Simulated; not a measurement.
# Foreign atoms in Ge₃N₄: formation energies and levels

Foreign atoms in Ge₃N₄ (P6₃/m): Se on an N site (Se_N); As on an N site (As_N); Si on an N site (Si_N); Br on an N site (Br_N); P on an N site (P_N); S on an N site (S_N). All were run with PBEsol. Each line is the lowest formation energy of one defect, its slope the charge, its dots the transition levels. Chemical potentials are those of the pure elements.

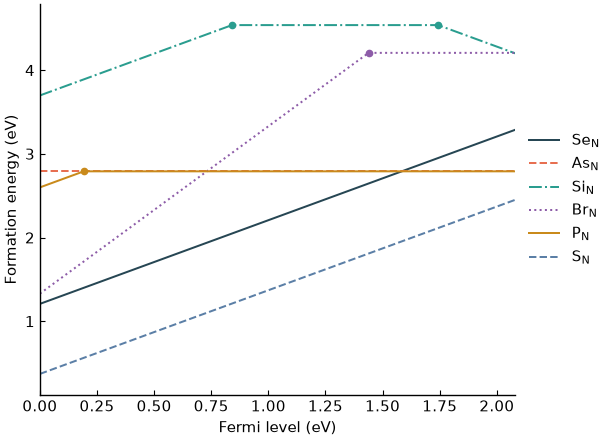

Se_N and S_N are donors for every position of the Fermi level in the gap. Si_N can act either way, depending on the Fermi level.

| defect | charge states | transition levels above the valence edge (eV) |
| --- | --- | --- |
| Se_N | +1 to 0 | none, +1 throughout |
| As_N | +1 to 0 | none, 0 throughout |
| Si_N | +1 to −1 | +1/0 at 0.84 and 0/−1 at 1.74 |
| Br_N | +2 to −1 | +2/0 at 1.44 |
| P_N | +1 to 0 | +1/0 at 0.19 |
| S_N | +1 to −1 | none, +1 throughout |

Charged states carry finite-size corrections of up to 1.00 eV. Levels within about 0.2 eV of a band edge can't be told from shallow ones in a cell of 56 atoms. PBEsol gives a gap of 2.08 eV, probably less than the measured one, and it can misplace deep levels by several tenths of an eV. Whether Ge₃N₄ takes this structure at room conditions isn't tested here. Compounds of the foreign elements can set lower chemical potentials, which raises each defect's energy by an amount of its own and leaves its levels alone; so compare slopes and levels rather than heights.

Unless a measurement is named, the values are calculated.

Wall times in the study that this comes from, which may hold more runs than are used here, on shared hosts:

| run | level | formula | atoms | charge | k-mesh | cutoff | hardware | runs | wall time |
| --- | --- | --- | --- | --- | --- | --- | --- | --- | --- |
| relaxation of atoms | PBEsol | various | 28 to 56 | -1 to +1 | 1×1×1 to 1×1×2 | 420 eV | 4 threads of Arm Neoverse V1 | 13 | 9.6 s to 3.6 min each |
| relaxation of atoms | PBEsol, spin-polarised | various | 56 | -1 to +1 | 1×1×1 | 420 eV | 4 threads of Arm Neoverse V1 | 8 | 3.7 to 12 min each |
| SCF and bands | PBEsol | Ge3N4 | 14 | 0 | 4×4×9 | 420 eV | 4 threads of Arm Neoverse V1 | 10 | 79 to 93 s each |
| SCF, from a saved state | PBEsol | various | 56 | -1 to +1 | 2×2×2 | 420 eV | 4 threads of Arm Neoverse V1 | 12 | 72 to 93 s each |
| SCF, from a saved state | PBEsol, spin-polarised | Ge24SeN31; SiGe24N31; Ge24SN31 | 56 | 0 | 2×2×2 | 420 eV | 4 threads of Arm Neoverse V1 | 7 | 2.7 to 3.2 min each |
| SCF and fields at the nuclei, from a saved state | PBEsol, spin-polarised | various | 56 | -1 to +1 | 2×2×2 | 420 eV | 4 threads of Arm Neoverse V1 | 8 | 2.5 to 3.1 min each |
| SCF | PBEsol | Ge3N4 | 28 | 0 | 2×2×4 | 420 eV | 4 threads of Arm Neoverse V1 | 5 | 19 to 20 s each |
| place-levels (post-processing) | PBEsol | various | 56 | 0 | – | – | 4 threads of Arm Neoverse V1 | 5 | 0.35 to 0.5 s each |
| relaxation of atoms | PBEsol, spin-polarised | Ge24BrN31 | 56 | -1 to +1 | 1×1×1 | 420 eV | 4 threads of Arm Neoverse V2 | 3 | 5 to 9.3 min each |
| relaxation of atoms | PBEsol | Ge24BrN31; Ge3N4 | 28 to 56 | 0 to +2 | 1×1×1 to 1×1×2 | 420 eV | 4 threads of Arm Neoverse V2 | 3 | 8.8 s to 2.7 min each |
| SCF and bands | PBEsol | Ge3N4 | 14 | 0 | 4×4×9 | 420 eV | 4 threads of Arm Neoverse V2 | 2 | 76 to 78 s each |
| SCF and fields at the nuclei, from a saved state | PBEsol, spin-polarised | Ge24BrN31 | 56 | -1 to +1 | 2×2×2 | 420 eV | 4 threads of Arm Neoverse V2 | 3 | 2.1 to 2.5 min each |
| SCF, from a saved state | PBEsol | Ge24BrN31 | 56 | 0 to +2 | 2×2×2 | 420 eV | 4 threads of Arm Neoverse V2 | 5 | 60 to 93 s each |
| SCF | PBEsol | Ge3N4 | 28 | 0 | 2×2×4 | 420 eV | 4 threads of Arm Neoverse V2 | 1 | 16 s |
| place-levels (post-processing) | PBEsol | Ge24BrN31 | 56 | 0 | – | – | 4 threads of Arm Neoverse V2 | 1 | 0.43 s |

Each time is that of one step. Some steps read the files of earlier runs, which need not all be listed here.
